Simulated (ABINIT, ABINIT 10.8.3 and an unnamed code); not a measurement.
# Do two plane-wave codes agree on GeS2 (P4_2/nmc)?

Wanted: a cross-check of GW on GeS2 (P4_2/nmc) between programs and kinds of potentials.

Calculated with ABINIT 10.8.3 and the unnamed code; LDA and many-body steps on it, plane waves.

### 1. Set-up

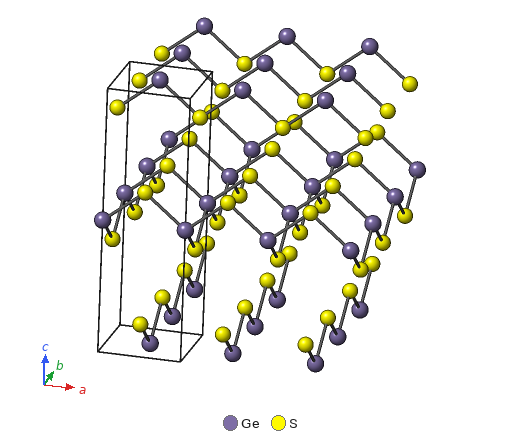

The starting structure, seen slightly off an axis (germanium purple, sulfur yellow). 3×3×1 cells are drawn. Some periodic images of atoms are drawn too.

The cell and positions are those that the Materials Project relaxed with its own functionals (PBE, PBE+U or r2SCAN), kept fixed.

### 2. Empty states on the mesh, 4×4×1 mesh, 312 bands

This step: ABINIT 10.8.3; DFT, LDA, plane waves, norm-conserving pseudopotentials.

The sums over transitions need many empty states on a uniform mesh; this step solves for them.

Contents of run.abi:

```
acell 3*1.0 Angstrom
rprim 
  3.487349550000 0.000000000000 0.000000000000
  0.000000000000 3.487349550000 0.000000000000
  0.000000000000 0.000000000000 11.380426210000
ntypat 2
znucl 32 16
natom 6
typat 1 1 2 2 2 2
xred 
  0.000000000000 0.000000000000 0.500000000000
  0.500000000000 0.500000000000 -0.000000000000
  0.000000000000 0.500000000000 0.876543660000
  0.000000000000 0.500000000000 0.376543660000
  0.500000000000 0.000000000000 0.623456340000
  0.500000000000 0.000000000000 0.123456340000
pp_dirpath "pseudos"
pseudos "Ge.upf, S.upf"
ecut 56
ngkpt 4 4 1
nshiftk 1
shiftk 0 0 0
kptopt 1
chksymbreak 0
iscf -2
irdden 1
istwfk *1
nband 312
nbdbuf 28
tolwfr 1e-09
nstep 60
prtvol 0
indata_prefix "in"
outdata_prefix "out"
tmpdata_prefix "tmp"
```

Launch:

```
> OMP_NUM_THREADS=1 mpirun -n 4 abinit run.abi > log
```

Numbers of over 12 decimals in the logs are rounded to 6 here.

Output:

```text
.Version 10.8.3 of ABINIT. v10.8.2 released Aug 2026.

 Symmetries : space group P4_2/n m c (#137); Bravais tP (primitive tetrag.)
[... echo of the input left out ...]
== DATASET  1 ==================================================================
-   mpi_nproc: 4, omp_nthreads: 1 (-1 if OMP is not activated)

--- !DatasetInfo
iteration_state: {dtset: 1, }
dimensions: {natom: 6, nkpt: 6, mband: 312, nsppol: 1, nspinor: 1, nspden: 1, mpw: 18784, }
cutoff_energies: {ecut:  56.0, pawecutdg:  -1.0, }
[...]
3.11766    3.11766    3.11839    3.12317    3.16028    3.16590    3.18046    3.18062
   3.19138    3.19180    3.20896    3.22306    3.22442    3.22670    3.22969    3.23368
 prteigrs : prtvol=0 or 1, do not print more k-points.

== END DATASET(S) ==============================================================
================================================================================

 -outvars: echo values of variables after computation  --------
            nband         312
             nkpt           6
          spgroup         137
 [... the other variables as echoed above ...]

 Calculation completed.
```

Numbers from this step:

```
gap                                                           : 0.8966 eV
k of the valence top                                          : 0.5, 0, 0
k of the conduction bottom                                    : 0, 0, 0
least direct gap                                              : 1.150 eV
k points computed                                             : 6
lowest point of the top converged band, above the valence top : 77.1429 eV
```

On this mesh the gap is 0.897 eV.

The density comes from a self-consistent run that is not shown.

### 3. Screening, 4×4×1 mesh, 136 bands, screening to 141.5 eV

The RPA dielectric matrix is built and inverted for each q.

This step: RPA screening on LDA, plane waves, norm-conserving pseudopotentials.

Edit run.abi of step 2 so:

```diff
@@ -24,10 +24,11 @@
 chksymbreak 0
-iscf -2
-irdden 1
 istwfk *1
-nband 312
-nbdbuf 28
-tolwfr 1e-09
-nstep 60
-prtvol 0
+occopt 1
+irdwfk 1
+optdriver 3
+nband 136
+ecuteps 5.2
+inclvkb 2
+awtr 1
+symchi 1
 indata_prefix "in"
```

Output:

```text
.Version 10.8.3 of ABINIT. v10.8.2 released Aug 2026.

 Symmetries : space group P4_2/n m c (#137); Bravais tP (primitive tetrag.)
[... echo of the input left out ...]
== DATASET  1 ==================================================================
-   mpi_nproc: 4, omp_nthreads: 1 (-1 if OMP is not activated)

--- !DatasetInfo
iteration_state: {dtset: 1, }
dimensions: {natom: 6, nkpt: 6, mband: 136, nsppol: 1, nspinor: 1, nspden: 1, mpw: 18784, }
cutoff_energies: {ecut:  56.0, pawecutdg:  -1.0, }
electrons: {nelect:   6.80000000E+01, charge:   0.00000000E+00, occopt:   1.00000000E+00, tsmear:   1.00000000E-02, }

 SCREENING: Calculation of the susceptibility and dielectric matrices

 Based on a program developped by R.W. Godby, V. Olevano, G. Onida, and L. Reining.
 Incorporated in ABINIT by V. Olevano, G.-M. Rignanese, and M. Torrent.
.Using double precision arithmetic ; gwpc =  8

[... cell and pseudopotentials left out ...]
--------------------------------------------------------------------------------

 ==== K-mesh for the wavefunctions ====
 Number of points in the irreducible wedge :     6
[... list of points left out ...]
 Together with 16 symmetry operations and time-reversal symmetry
 yields    16 points in the full Brillouin Zone.

 ==== Q-mesh for the screening function ====
 Number of points in the irreducible wedge :     6
[... list of points left out ...]
 Together with 16 symmetry operations and time-reversal symmetry
 yields    16 points in the full Brillouin Zone.

 setmesh: FFT mesh size selected  =    30x   30x   96
          total number of points  =        86400

 vcoul_init : cutoff-mode = AUXILIARY_FUNCTION
 q-points for optical limit:   1
     1)      0.000010    0.000020    0.000030

- screening: taking advantage of time-reversal symmetry
- Maximum band index for partially occupied states nbvw = 34
- Remaining bands to be divided among processors   nbcw = 102
- Number of bands treated by each node ~25

 Number of electrons calculated from density =   68.0000; Expected =   68.0000
 average of density, n =  0.072805
 r_s =    1.4856
 omega_plasma =   26.0278 [eV]

 calculating chi0 at frequencies [eV] :
  1    0.000000E+00    0.000000E+00
  2    0.000000E+00    2.602777E+01

--------------------------------------------------------------------------------
  q-point number  1        q = ( 0.000000, 0.000000, 0.000000) [r.l.u.]
--------------------------------------------------------------------------------
[... chi0 elements left out ...]
 For q-point:  0.000010 0.000020 0.000030
  dielectric constant =   8.5053
  dielectric constant without local fields =   9.8822

  Average fulfillment of the sum rule on Im[epsilon] for q-point    1 :     40.45  [%]
[... wings left out ...]
  q-point number  2        q = ( 0.250000, 0.000000, 0.000000) [r.l.u.]
--------------------------------------------------------------------------------
[... chi0 elements left out ...]
  Average fulfillment of the sum rule on Im[epsilon] for q-point    2 :     41.44  [%]

 [... 4 further q-points ...]
```

This step gave:

```
ε∞ with local fields, on this mesh, along the program's q direction : 8.505
the same without local fields                                       : 9.882
plasma frequency                                                    : 26.03 eV
plane waves in the screening matrix                                 : 547
```

Local fields lower ε∞ by 14 %. On a Γ-centred mesh this coarse the value itself is usually too large, while a short band sum pulls it down.

### 4. ABINIT, norm-conserving, Godby-Needs plasmon pole

The self-energy is evaluated for the states that the input lists, and the levels follow from it, in one-shot runs by the linearised quasiparticle equation.

This step: G0W0 on LDA, plane waves, norm-conserving pseudopotentials.

Edit run.abi of step 3 so:

```diff
@@ -27,8 +27,17 @@
 irdwfk 1
-optdriver 3
+optdriver 4
 nband 136
+gwcalctyp 0
+ecutsigx 56
+symsigma 1
+nkptgw 2
+kptgw 
+  0.5000000000 0.0000000000 0.0000000000
+  0.0000000000 0.0000000000 0.0000000000
+bdgw 
+  33 36
+  33 36
 ecuteps 5.2
-inclvkb 2
-awtr 1
-symchi 1
+irdscr 1
+ppmodel 1
 indata_prefix "in"
```

Output:

```text
.Version 10.8.3 of ABINIT. v10.8.2 released Aug 2026.

 Symmetries : space group P4_2/n m c (#137); Bravais tP (primitive tetrag.)
[... echo of the input left out ...]
== DATASET  1 ==================================================================
-   mpi_nproc: 4, omp_nthreads: 1 (-1 if OMP is not activated)

--- !DatasetInfo
iteration_state: {dtset: 1, }
dimensions: {natom: 6, nkpt: 6, mband: 136, nsppol: 1, nspinor: 1, nspden: 1, mpw: 18784, }
cutoff_energies: {ecut:  56.0, pawecutdg:  -1.0, }
electrons: {nelect:   6.80000000E+01, charge:   0.00000000E+00, occopt:   1.00000000E+00, tsmear:   1.00000000E-02, }

 SIGMA: Calculation of the GW corrections

 Based on a program developped by R.W. Godby, V. Olevano, G. Onida, and L. Reining.
 Incorporated in ABINIT by V. Olevano, G.-M. Rignanese, and M. Torrent.
.Using double precision arithmetic ; gwpc =  8

[... cell and pseudopotentials left out ...]
--------------------------------------------------------------------------------

 ==== K-mesh for the wavefunctions ====
 Number of points in the irreducible wedge :     6
[... list of points left out ...]
 Together with 16 symmetry operations and time-reversal symmetry
 yields    16 points in the full Brillouin Zone.

 ==== Q-mesh for screening function ====
 Number of points in the irreducible wedge :     6
[... list of points left out ...]
 Together with 16 symmetry operations and time-reversal symmetry
 yields    16 points in the full Brillouin Zone.

 vcoul_init : cutoff-mode = AUXILIARY_FUNCTION
 q-points for optical limit:   1
     1)      0.000010    0.000020    0.000030
 setmesh: FFT mesh size selected  =    48x   48x  150
          total number of points  =       345600

 Number of electrons calculated from density =   68.0000; Expected =   68.0000
 average of density, n =  0.072805
 r_s =    1.4856
 omega_plasma =   26.0278 [eV]

 === KS Band Gaps ===
  >>>> For spin  1
   Minimum direct gap =   1.1505 [eV], located at k-point      :   0.0000  0.0000  0.0000
   Fundamental gap    =   0.8966 [eV], Top of valence bands at :   0.5000  0.0000  0.0000
                                       Bottom of conduction at :   0.0000  0.0000  0.0000
 SIGMA fundamental parameters:
 PLASMON POLE MODEL  1
 number of plane-waves for SigmaX                18657
 number of plane-waves for SigmaC and W            547
 number of plane-waves for wavefunctions         18657
 number of bands                                   136
 number of independent spin polarizations            1
 number of spinorial components                      1
 number of k-points in IBZ                           6
 number of q-points in IBZ                           6
 number of symmetry operations                      16
 number of k-points in BZ                           16
 number of q-points in BZ                           16
 number of frequencies for dSigma/dE                 9
 frequency step for dSigma/dE [eV]                0.25
 number of omega for Sigma on real axis              0
 max omega for Sigma on real axis  [eV]           0.00
 zcut for avoiding poles [eV]                     0.10

 EPSILON^-1 parameters (SCR file):
 dimension of the eps^-1 matrix on file            547
 dimension of the eps^-1 matrix used               547
 number of plane-waves for wavefunctions         18657
 number of bands                                   136
 number of q-points in IBZ                           6
 number of frequencies                               2
 number of real frequencies                          1
 number of imag frequencies                          1

 matrix elements of self-energy operator (all in [eV])

 Perturbative Calculation

--- !SelfEnergy_ee
iteration_state: {dtset: 1, }
kpoint     : [   0.500,    0.000,    0.000, ]
spin       : 1
KS_gap     :    1.478
QP_gap     :    3.104
Delta_QP_KS:    1.626
data: !SigmaeeData |
     Band     E0 <VxcDFT>   SigX SigC(E0)      Z dSigC/dE  Sig(E)    E-E0       E
       33   3.242 -13.249 -16.625   2.604   0.767  -0.304 -13.840  -0.592   2.650
       34   3.242 -13.249 -16.625   2.604   0.767  -0.304 -13.840  -0.592   2.650
       35   4.720 -13.253  -8.675  -3.273   0.792  -0.262 -12.219   1.034   5.754
       36   4.720 -13.253  -8.675  -3.273   0.792  -0.262 -12.219   1.034   5.754

--- !SelfEnergy_ee
iteration_state: {dtset: 1, }
kpoint     : [   0.000,    0.000,    0.000, ]
spin       : 1
KS_gap     :    1.151
QP_gap     :    2.716
Delta_QP_KS:    1.565
data: !SigmaeeData |
     Band     E0 <VxcDFT>   SigX SigC(E0)      Z dSigC/dE  Sig(E)    E-E0       E
       33   2.988 -13.335 -16.501   2.456   0.768  -0.302 -13.881  -0.545   2.443
       34   2.988 -13.335 -16.501   2.456   0.768  -0.302 -13.881  -0.545   2.443
       35   4.139 -13.112  -8.603  -3.224   0.793  -0.260 -12.092   1.020   5.159
       36   4.923 -11.569  -6.819  -3.537   0.806  -0.240 -10.590   0.979   5.902

== END DATASET(S) ==============================================================
================================================================================

 -outvars: echo values of variables after computation  --------
           etotal      0.0000000000E+00
            nband         136
             nkpt           6
          spgroup         137
 [... the other variables as echoed above ...]

 Calculation completed.
```

Numbers from this step:

```yaml
g0w0_gap_on_the_points_computed: 2.509 eV
starting_gap_on_the_mesh: 0.8966 eV
k_of_the_valence_top: 0.5, 0, 0
k_of_the_conduction_bottom: 0, 0, 0
z_at_the_valence_top: 0.767
z_at_the_conduction_bottom: 0.793
least_direct_g0w0_gap_on_the_computed_points: 2.716 eV
```

The gap on the mesh goes from 0.90 eV to 2.51 eV, a correction of +1.61 eV.

### 5. The unnamed code, norm-conserving, Godby-Needs plasmon pole

This step: unnamed code; G0W0 on LDA, plane waves, norm-conserving pseudopotentials.

G0W0 replaces the xc potential by the self-energy, built once from these orbitals. Only a window of levels is corrected, while the sums run over the empty bands that the input names.

Contents of input.yaml:

```yaml
crystal:
  lattice:
    - [3.48734955, 0.0, 0.0]
    - [0.0, 3.48734955, 0.0]
    - [0.0, 0.0, 11.38042621]
  atoms:
    - { symbol: Ge, position: [0.0, 0.0, 0.5] }
    - { symbol: Ge, position: [0.5, 0.5, 0.0] }
    - { symbol: S, position: [0.0, 0.5, 0.87654366] }
    - { symbol: S, position: [0.0, 0.5, 0.37654366] }
    - { symbol: S, position: [0.5, 0.0, 0.62345634] }
    - { symbol: S, position: [0.5, 0.0, 0.12345634] }
kpoints:
  mp_grid: { grid: [4, 4, 1] }
hamiltonian:
  xc: lda
  pseudopotentials: { kind: nc, accuracy: stringent }
scf:
  occupations: { method: fixed }
gw:
  n_empty_bands: 102
  ecut_chi: 141.5
  qp_bands: [v2, c2]
  qp_kpoints: [[0.5, 0.0, 0.0], [0.0, 0.0, 0.0]]
  screening: { model: godby_needs }
  pair_densities: pseudo
  plasmon_pole_fit_frequency: 26.0278
basis:
  ecutwfc: 1523.84
```

Launch:

```
> dft run input.yaml --threads 4 --pin off --max-ram 14745MiB --backend cpu --events-out ev --progress --plain --runs-dir out
```

Output:

```text
Warning: basis.ecutwfc = 1523.84 eV is below the records' recommended 1687.105947 eV, and the density's cutoff is lower with it unless basis.ecutrho_ratio is high enough to keep the records' density cutoff: compare with a run at a higher cutoff
Engine: dft, aarch64-unknown-linux-gnu
Pseudopotentials: kind: nc
Pseudopotential: Ge, nc, valence charge 22, recommended cutoff 1687.105947 eV (normal), Ge.nc.paw (PseudoDojo's, or run here from an input of PseudoDojo's; its table is named by hamiltonian.pseudopotentials.accuracy)
Pseudopotential: S, nc, valence charge 6, recommended cutoff 734.707429 eV (normal), S.nc.paw (PseudoDojo's, or run here from an input of PseudoDojo's; its table is named by hamiltonian.pseudopotentials.accuracy)
Functional definition: SPW92
  exchange = slater_x
  correlation = pw_c
Crystal: 6 atoms, lattice volume = 138.404 Å³
Basis set: ecut = 1523.84 eV, 18657 PW (Γ)
Bands: 41, of which v1, the nominal top of the filled ones, is band 34 counted from 1 (33 counted from 0)
Symmetry: 16 space group operations
Space group: P42/nmc (ITA 137), of the structure as read, at distance tolerance 5.2e-5 Å
k-points: 6 of 16
Non-local potential: Ge, projectors of the file, l = 0: 2, l = 1: 2, l = 2: 2
Non-local potential: S, projectors of the file, l = 0: 2, l = 1: 2, l = 2: 2
Initial density: superposition of atomic densities (chi_scale 0.1, normalization cell, long waves kept (reshape's long-wave potential 0.10 eV rms))
Initial wavefunctions: pseudopotential atomic-orbital guess
Functional: x = slater, c = lda
SCF iter   1: F=—  HF=-16414.462275 eV  |F-HF|=—  |Δ(HF+E_count)|=         —  Δρ=4.30e-2  dr2=2.40e0  ethr=3.10e-3  ⟨swp⟩=5.0  Hψ=887  notcnv=0  defer=23
preconditioner: auto → Resta (q_TF=auto, 2.424 Å⁻¹)  ε∞=4.3  [insulator: Δε(μ)=0.928 eV  Ē_g=9.887 eV  n_scr=28 (ndim 8)  ℏωp=17.9 eV  f_vac=0.020  ε∞_Penn≈4.3]
SCF iter   2: F=—  HF=-16413.837788 eV  |F-HF|=—  |Δ(HF+E_count)|=   6.24e-1  Δρ=2.12e-2  dr2=6.34e-1  ethr=3.10e-3  ⟨swp⟩=3.0  Hψ=318  notcnv=0  defer=28
SCF iter   3: F=—  HF=-16413.676601 eV  |F-HF|=—  |Δ(HF+E_count)|=   1.61e-1  Δρ=3.76e-3  dr2=1.97e-2  ethr=9.33e-4  ⟨swp⟩=3.3  Hψ=330  notcnv=0  defer=30
SCF iter   4: F=—  HF=-16413.678887 eV  |F-HF|=—  |Δ(HF+E_count)|=   2.29e-3  Δρ=2.04e-3  dr2=3.58e-3  ethr=2.90e-5  ⟨swp⟩=3.0  Hψ=484  notcnv=0  defer=30
SCF iter   5: F=—  HF=-16413.678293 eV  |F-HF|=—  |Δ(HF+E_count)|=   5.94e-4  Δρ=5.44e-4  dr2=4.63e-4  ethr=5.27e-6  ⟨swp⟩=2.3  Hψ=449  notcnv=0  defer=30
SCF iter   6: F=—  HF=-16413.678286 eV  |F-HF|=—  |Δ(HF+E_count)|=   7.02e-6  Δρ=3.35e-4  dr2=1.18e-4  ethr=6.81e-7  ⟨swp⟩=2.8  Hψ=518  notcnv=0  defer=30
SCF iter   7: F=—  HF=-16413.678255 eV  |F-HF|=—  |Δ(HF+E_count)|=   3.06e-5  Δρ=3.15e-5  dr2=1.27e-6  ethr=1.73e-7  ⟨swp⟩=2.8  Hψ=413  notcnv=0  defer=29
SCF iter   8: F=—  HF=-16413.678255 eV  |F-HF|=—  |Δ(HF+E_count)|=   1.01e-7  Δρ=8.53e-6  dr2=1.44e-7  ethr=1.87e-9  ⟨swp⟩=2.0  Hψ=378  notcnv=0  defer=18
SCF iter   9: F=-16413.678255 eV  HF=-16413.678255 eV  |F-HF|=2.04e-10  |Δ(HF+E_count)|=   2.71e-9  Δρ=1.85e-6  dr2=2.18e-9  ethr=1.47e-10  ⟨swp⟩=12.0  Hψ=1058  notcnv=0
SCF 1 converged in 9 iterations: F = -16413.678255 eV  dr2 = 2.18e-9
NSCF: frozen V_eff on 6 k-points
G₀W₀ screening: q 1/6
[... further progress lines ...]
NSCF: frozen V_eff on 1 k-points
NSCF: frozen V_eff on 1 k-points
[...]
SCF converged after 9 iterations
Free energy (F): -16413.678255 eV
Harris-Foulkes:  -16413.678255 eV  (|F-HF|=2.04e-10)
Internal energy: -16413.678255 eV  (E = F + TS)
E sigma→0 (E₀):  -16413.678255 eV
Fermi energy:    5.581909 eV
--- Per-component energies (eV) ---
  E_band       = -2300.959378
  E_kinetic    = 7699.748505
  E_local      = -21101.796028  (includes V_loc(G=0)·N_el)
  E_nonlocal   = -3743.418092
  E_hartree    = 8424.539714
  E_xc         = -1819.340008
  E_vxc        = -2004.574522  (∫ρ·V_xc dr)
  E_ewald      = -5873.412346
  E_smearing   = -0.000000  (= −TS)
  E_closure    = 0.000000  (closes the sum)
  Σ components = -16413.678255   (vs F -16413.678255, Δ=0.00e0)
--- Band table (eV; the first three rows and the last of 6) ---
  k-point 0: bands = [... 30 lower, 5.0066, 5.0066, 5.3286, 5.3286, 6.4700, 7.2511, 7.4675, 7.5231, ... 3 higher]
  k-point 1: bands = [... 30 lower, 4.1100, 4.2050, 5.2402, 5.4802, 7.1298, 7.3853, 9.5267, 9.6931, ... 3 higher]
  k-point 2: bands = [... 30 lower, 3.8022, 3.8022, 5.5819, 5.5819, 7.0518, 7.0518, 9.8150, 9.8150, ... 3 higher]
  k-point 5: bands = [... 30 lower, 2.5685, 2.5685, 3.7702, 3.7702, 7.4104, 7.4104, 8.1063, 8.1063, ... 3 higher]
--- G₀W₀: ω_p = 26.0278 eV, 16 q-points, 102 empty bands' worth ---
  eigenvalues of the whole cell's RPA ε∞ on this k-mesh (on a slab, of 1 + 4πα/V) = 5.2855, 8.9206, 8.9206; static W/v taken at q = 0 is 0.135211
  GN-PPA: 1203008/4477369 pairs with Re ω̃² < 0 across q-mesh
    ik  band        ε_KS         Σx   Σc(E_QP)       V_xc       Z   E_QP_lin       E_QP  E_QP is
     0    33      5.3286   -16.5835     2.6493   -13.3326  0.7673     4.7244     4.7270  root
     0    34      5.3286   -16.5835     2.6493   -13.3326  0.7673     4.7244     4.7270  root
     0    35      6.4700    -8.6076    -3.5056   -13.1131  0.7933     7.4760     7.4699  root
     0    36      7.2511    -6.8320    -3.7811   -11.5720  0.8068     8.2172     8.2100  root
     2    33      5.5819   -16.7062     2.8134   -13.2454  0.7665     4.9309     4.9344  root
     2    34      5.5819   -16.7062     2.8134   -13.2454  0.7665     4.9309     4.9344  root
     2    35      7.0518    -8.6774    -3.5601   -13.2519  0.7918     8.0724     8.0662  root
     2    36      7.0518    -8.6774    -3.5601   -13.2519  0.7918     8.0724     8.0662  root
```

Run time: 24 s. Hardware: 4 threads; peak memory 1.6 GiB.

In the SCF lines HF is the Harris–Foulkes energy and dr2 the Hartree energy of the density residual, in eV; the loop may stop once dr2 is under the threshold and the program's other checks hold. Hψ counts applications of the Hamiltonian.

Numbers from this step:

| Quantity | Value |
| --- | --- |
| G0W0 gap on the points computed | 2.536 eV |
| starting gap on the mesh | 0.8880 eV |
| Z at the valence top | 0.7665 |
| Z at the conduction bottom | 0.7933 |
| k of the valence top | 0, -0.5, 0 |
| k of the conduction bottom | 0, 0, 0 |
| gap by the linearised equation | 2.545 eV |

Against G0W0 in ABINIT (4×4×1 mesh, 136 bands, screening to 141.5 eV, Godby-Needs plasmon pole), the gap moves by +0.027 eV.

[end of part 1 of 2]

[Paths, hosts, dates, memory and timing lines, banners, echoed tables and standing remarks are left out of the program output.]

[Logs are printed without paths, hosts, clocks, repeated set-up lines and the standing remarks that a program may print on its own settings, such as how far it seeks lower states.]

[Runs of the session that timed out or met a known fault of the program may be left out.]

[Hosts, paths, dates, database ids (printed as entryN), source tags and the programs' standing remarks are cut or masked in the printed files.]

[G0W0 gaps are taken among the corrected bands and points alone; a level outside them can change the order at an edge.]

[Where the unnamed code stands beside ABINIT at settings called matched, ABINIT's density can come from a denser mesh and the files from another edition; pairs whose starting gaps differed by over 0.03 eV were left out, so agreement reads better than it is.]
